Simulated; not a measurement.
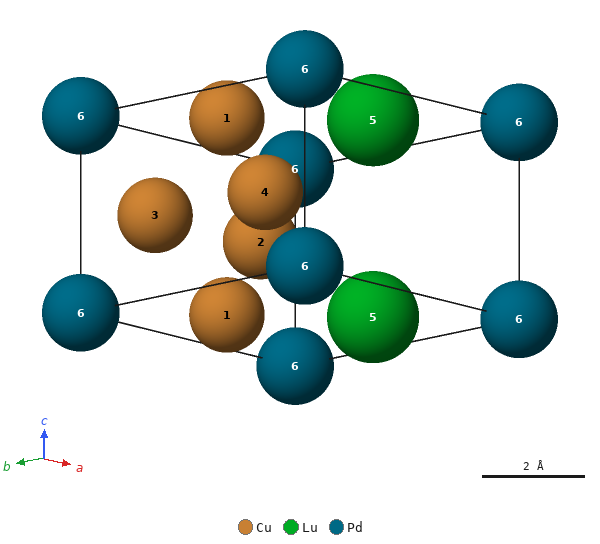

**Figure 1.** The structure (spheres-only view of the cell of the calculation, seen at an oblique angle; atoms are numbered from 1 in the order of the input). An atom can appear more than once, as a periodic image.

# LuCu$_{4}$Pd: single-point calculation

LuCu$_{4}$Pd (P-6m2, 6 atoms in the cell), computed with DFT, PBE, plane waves, PAW, no spin polarisation.

The structure derives from a Materials Project entry. Figures and captions count atoms from 1; the log counts them from 0 in places.

**Input**
```yaml
crystal:
  lattice:
    - [5.0070419314, 2.8e-09, 0.0]
    - [-2.5035209681, 4.336225509, 0.0]
    - [0.0, 0.0, 4.2395430641]
  atoms:
    - { symbol: Cu, position: [0.3333333333, 0.6666666667, 0.0] }
    - { symbol: Cu, position: [0.6611706626, 0.8305853313, 0.5] }
    - { symbol: Cu, position: [0.1694146687, 0.8305853313, 0.5] }
    - { symbol: Cu, position: [0.1694146687, 0.3388293374, 0.5] }
    - { symbol: Lu, position: [0.6666666667, 0.3333333333, 0.0] }
    - { symbol: Pd, position: [0.0, 0.0, 0.0] }
basis:
  ecutwfc: 420
kpoints:
  mp_grid: { grid: [9, 9, 8] }
hamiltonian:
  xc: pbe
scf:
  occupations: { method: fermi_dirac, width: 0.005 }
output:
  forces: true
  eigenvalues: true
  stress: true
```

Command:
```bash
dft run input.yaml --threads 8 --pin off --max-ram 14336MiB --backend cpu --events-out ev --progress --plain --runs-dir out
```

**Output**
```
Engine: dft, aarch64-unknown-linux-gnu
Pseudopotentials: kind: paw
Pseudopotential: Cu, paw, valence charge 19, recommended cutoff 420 eV (normal), Cu.paw
Pseudopotential: Lu, paw, valence charge 25, recommended cutoff 420 eV (normal), Lu.paw
Pseudopotential: Pd, paw, valence charge 18, recommended cutoff 420 eV (normal), Pd.paw
Functional definition: PBE
  parameter kappa = 0.804
  parameter beta = 0.06672455060314922
  exchange = pbe_x(kappa = kappa, mu = beta*pi^2/3)
  correlation = pbe_c(beta = beta)
Crystal: 6 atoms, lattice volume = 92.048 Å³
Basis set: ecut = 420 eV, 1785 PW (Γ), exchange–correlation on 72×72×60 points (8 copies of the dense FFT grid, shifted against one another)
Bands: 72, of which v1, the nominal top of the filled ones, is band 60 counted from 1 (59 counted from 0)
Symmetry: 12 space group operations
Space group: P-6m2 (ITA 187), of the structure as read, at distance tolerance 4.5e-5 Å
k-points: 60 of 648 (time reversal used)
Non-local potential: Cu, projectors of the file, l = 0: 3, l = 1: 2, l = 2: 3, l = 3: 1
Non-local potential: Lu, projectors of the file, l = 0: 3, l = 1: 2, l = 2: 2, l = 3: 3
Non-local potential: Pd, projectors of the file, l = 0: 2, l = 1: 2, l = 2: 2, l = 3: 1
PAW form: soft (Blöchl's): semilocal exchange-correlation on the pseudo side does not see the compensation charge
PAW one-centre angular grid: Cu, 590 points (default); XC on 64 Gauss nodes
PAW one-centre angular grid: Lu, 590 points (default); XC on 64 Gauss nodes
PAW one-centre angular grid: Pd, 590 points (default); XC on 64 Gauss nodes
Initial density: superposition of atomic densities (neutral atoms: chi_scale 0, normalization atom), corrected by the library's trained network
Initial wavefunctions: pseudopotential atomic-orbital guess
Functional: x = pbe(κ = 0.804, μ = 0.2195149727645171), c = pbe(β = 0.06672455060314922)
SCF iter   1: F=—  HF=-48207.811043 eV  |F-HF|=—  |Δ(HF+E_count)|=         —  Δρ=2.04e-3  dr2=2.74e-3  ethr=1.77e-3  ⟨swp⟩=5.0  Hψ=18452  notcnv=0  defer=8
preconditioner: auto → Kerker (q_TF=auto, 2.848 Å⁻¹)  [metal: Δε(μ)=0.010 eV  Ē_g=10.234 eV  σ=0.005 eV  W_gap=0.41  n_scr=26 (ndim 8)  ℏωp=34.0 eV  f_vac=0.005  D(μ)=3.68/eV (n_scr^D=26)]
SCF iter   2: F=—  HF=-48207.809505 eV  |F-HF|=—  |Δ(HF+E_count)|=   1.54e-3  Δρ=1.13e-3  dr2=1.03e-3  ethr=2.30e-6  ⟨swp⟩=3.5  Hψ=11736  notcnv=0  defer=366
SCF iter   3: F=—  HF=-48207.809674 eV  |F-HF|=—  |Δ(HF+E_count)|=   1.69e-4  Δρ=5.62e-4  dr2=3.73e-4  ethr=8.68e-7  ⟨swp⟩=3.0  Hψ=9742  notcnv=0  defer=366
SCF iter   4: F=—  HF=-48207.809477 eV  |F-HF|=—  |Δ(HF+E_count)|=   1.97e-4  Δρ=2.02e-4  dr2=8.80e-5  ethr=3.13e-7  ⟨swp⟩=3.0  Hψ=9297  notcnv=0  defer=366
SCF iter   5: F=—  HF=-48207.809456 eV  |F-HF|=—  |Δ(HF+E_count)|=   2.15e-5  Δρ=1.16e-4  dr2=1.98e-5  ethr=7.39e-8  ⟨swp⟩=2.0  Hψ=6698  notcnv=0  defer=366
SCF iter   6: F=—  HF=-48207.809452 eV  |F-HF|=—  |Δ(HF+E_count)|=   3.44e-6  Δρ=4.13e-5  dr2=1.86e-6  ethr=1.67e-8  ⟨swp⟩=2.0  Hψ=7102  notcnv=0  defer=366
SCF iter   7: F=—  HF=-48207.809452 eV  |F-HF|=—  |Δ(HF+E_count)|=   2.39e-7  Δρ=2.06e-5  dr2=3.26e-7  ethr=1.57e-9  ⟨swp⟩=2.1  Hψ=7521  notcnv=0  defer=366
SCF iter   8: F=-48207.809452 eV  HF=-48207.809452 eV  |F-HF|=4.15e-8  |Δ(HF+E_count)|=   8.65e-9  Δρ=7.21e-6  dr2=7.14e-8  ethr=8.40e-11  ⟨swp⟩=11.1  Hψ=25651  notcnv=0
SCF 1 converged in 8 iterations: F = -48207.809452 eV  dr2 = 7.14e-8
  greatest PAW one-centre occupation: 1.000 electrons in one spin orbital (limit 2), on the Cu atom at site 3 (counted from 0), in its partial waves of l = 0
```

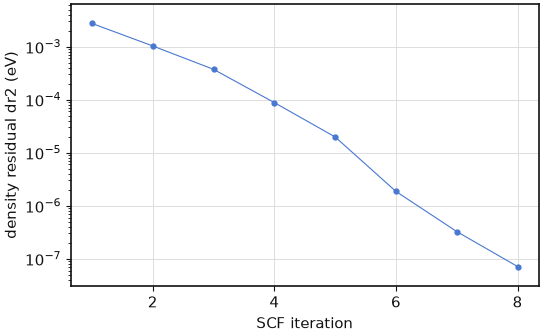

**Figure 2.** Convergence of the self-consistent field: density residual dr2 against the SCF iteration. The residual falls at every step.

```
SCF converged after 8 iterations
Free energy (F): -48207.809452 eV
Harris-Foulkes:  -48207.809452 eV  (|F-HF|=4.15e-8)
Internal energy: -48207.809138 eV  (E = F + TS)
E sigma→0 (E₀):  -48207.809295 eV
Entropy (-TS):   -0.000314 eV (-0.052 meV/atom)
Fermi energy:    16.319215 eV
--- Per-component energies (eV) ---
  E_band       = -1643.235652
  E_kinetic    = 2130.906260
  E_local      = -25861.471144  (includes V_loc(G=0)·N_el)
  E_nonlocal   = 2345.917152
  E_hartree    = 11225.020272
  E_xc         = -745.818131
  E_vxc        = -933.094655  (∫ρ·V_xc dr)
  E_paw        = -17771.077752  (= ΣΔE_a)
  E_vpaw       = -1775.515095  (= ΣTr[D̂ρ^β])
  E_aug_tail   = 0.001242  (compensation charges beyond the density's cutoff)
  E_ewald      = -19531.287038
  E_smearing   = -0.000314  (= −TS)
  E_closure    = -0.000000  (closes the sum)
  Σ components = -48207.809452   (vs F -48207.809452, Δ=0.00e0)
--- Forces (eV/Å), atoms counted from 1 ---
  atom   1  Cu    -0.00000000     0.00000000    -0.00000000
  atom   2  Cu     0.00026911     0.00015537     0.00000000
  atom   3  Cu    -0.00026911     0.00015537     0.00000000
  atom   4  Cu     0.00000000    -0.00031075    -0.00000000
  atom   5  Lu    -0.00000000    -0.00000000     0.00000000
  atom   6  Pd     0.00000000    -0.00000000     0.00000000
  max |Σ_I F_I| component: 1.97e-17 eV/Å
--- Stress (GPa, compression-positive) ---
       -0.011258      -0.000000       0.000000
       -0.000000      -0.011258       0.000000
        0.000000       0.000000       0.153398
  P = ⅓ Tr σ = 0.0436 GPa (0.436 kbar)
--- Band table (eV; the first three rows and the last of 60) ---
  k-point 0: bands = ["-96.4784", "-96.3757", "-96.3665", "-96.3665", "-68.4035", "-53.8545", "-53.8460", "-53.8460", "-53.8067", "-53.7608", "-53.7608", "-53.7266", "-53.7256", "-53.7256", "-53.7118", "-53.7067", "-53.7067", "-40.2388", "-34.1596", "-34.1248", "-34.1248", "-10.9712", "-10.8738", "-10.8738", "7.9082", "10.9978", "10.9978", "11.0028", "11.0154", "11.0154", "11.0226", "11.0502", "11.0731", "12.1315", "12.1315", "12.1974", "12.1974", "12.3140", "12.4378", "12.4476", "12.4476", "12.6947", "12.9497", "12.9497", "13.1735", "13.1735", "13.4822", "13.7779", "13.7779", "13.9814", "14.0279", "14.0279", "14.1455", "14.1455", "14.7561", "14.8572", "14.8572", "16.5200", "16.6214", "16.6214", "16.9530", "17.5461", "18.0969", "18.0969", "19.7370", "19.7370", "21.3709", "22.9119", "22.9119", "24.9167", "25.8791", "25.8791"]
  k-point 1: bands = ["-96.4784", "-96.3757", "-96.3665", "-96.3665", "-68.4035", "-53.8550", "-53.8462", "-53.8462", "-53.8050", "-53.7609", "-53.7609", "-53.7277", "-53.7252", "-53.7252", "-53.7118", "-53.7068", "-53.7068", "-40.2388", "-34.1598", "-34.1248", "-34.1248", "-10.9756", "-10.8735", "-10.8735", "8.0599", "10.9921", "10.9987", "10.9987", "11.0082", "11.0082", "11.0408", "11.0483", "11.0729", "11.9951", "11.9951", "12.0877", "12.3263", "12.3263", "12.3751", "12.4543", "12.4543", "12.9692", "12.9692", "13.1362", "13.1729", "13.1729", "13.4283", "13.8512", "13.8512", "13.9792", "14.0334", "14.0334", "14.1995", "14.1995", "14.7355", "14.7355", "14.7561", "15.6066", "16.5795", "16.5795", "16.9694", "17.8152", "17.8152", "18.0072", "20.2075", "20.2075", "22.0327", "22.7264", "22.7264", "24.2015", "25.5754", "25.5754"]
  k-point 2: bands = ["-96.4784", "-96.3758", "-96.3665", "-96.3665", "-68.4035", "-53.8562", "-53.8468", "-53.8468", "-53.8010", "-53.7611", "-53.7611", "-53.7306", "-53.7244", "-53.7244", "-53.7118", "-53.7069", "-53.7069", "-40.2386", "-34.1602", "-34.1247", "-34.1247", "-10.9862", "-10.8726", "-10.8726", "8.5028", "10.9580", "10.9885", "10.9885", "11.0021", "11.0021", "11.0301", "11.0518", "11.0722", "11.8172", "11.8474", "11.8474", "12.3935", "12.3935", "12.3949", "12.5950", "12.5950", "12.9425", "12.9425", "13.2141", "13.2141", "13.2896", "13.7778", "13.9738", "14.0001", "14.0001", "14.0455", "14.0455", "14.2753", "14.2753", "14.3342", "14.5352", "14.5352", "14.7561", "16.4536", "16.4536", "16.8426", "17.3774", "17.3774", "18.6817", "21.1743", "21.1743", "22.2843", "22.2843", "22.7297", "23.2490", "25.2134", "25.2134"]
  k-point 59: bands = ["-96.4783", "-96.3723", "-96.3701", "-96.3665", "-68.4035", "-53.8533", "-53.8477", "-53.8476", "-53.7671", "-53.7637", "-53.7467", "-53.7315", "-53.7269", "-53.7253", "-53.7233", "-53.7232", "-53.7217", "-40.2387", "-34.1608", "-34.1247", "-34.1237", "-11.0001", "-10.8770", "-10.8733", "10.8599", "10.9717", "11.0024", "11.0032", "11.0181", "11.0214", "11.0299", "11.0547", "11.3306", "11.4902", "11.6197", "11.8171", "11.8863", "12.4361", "12.5059", "12.5722", "12.6384", "12.7767", "13.1479", "13.1979", "13.2312", "13.2761", "13.3315", "13.4801", "13.8378", "13.8862", "13.9026", "13.9555", "14.1590", "14.1663", "14.2051", "14.3020", "14.4429", "14.9336", "15.3287", "15.5322", "15.6736", "16.5431", "19.2607", "19.5998", "19.7291", "20.1256", "20.2744", "24.1651", "24.2923", "24.6074", "25.1370", "26.6705"]
```

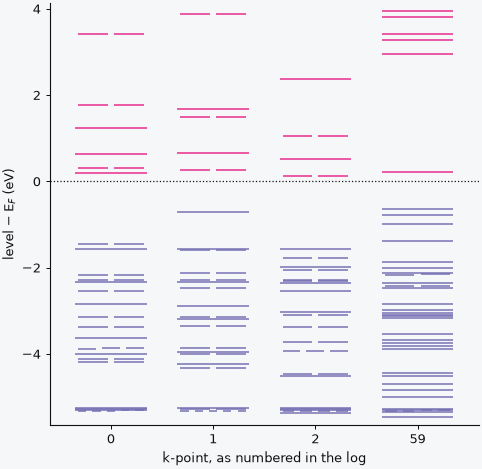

**Figure 3.** Kohn–Sham levels near the Fermi level (dotted) at the few k-points that the log prints; levels within 0.02 eV of each other stand side by side. The system is metallic on the full mesh.

**Key numbers**

| quantity | value |
| --- | --- |
| outcome | converged |
| space group (tolerance 0.01 Å) | P-6m2 (187) |
| electrons treated | 119 |
| free energy | −48207.8095 eV |
| Fermi energy | 16.319 eV |
| gap on the k-point mesh | none (metallic) |
| pressure | 0.04 GPa |
| largest force (length of the vector) | under 0.001 eV/Å |
| hardware | 8 threads of Arm Neoverse V2, 24 GiB of memory available, shared host |
| wall time | 7.2 s (CPU time 55 s) |
| peak memory | 0.74 GiB |

Settings chosen away from the usual ones: scf.occupations.method set to fermi_dirac (from gaussian); scf.occupations.width set to 0.005 (from 0.05).
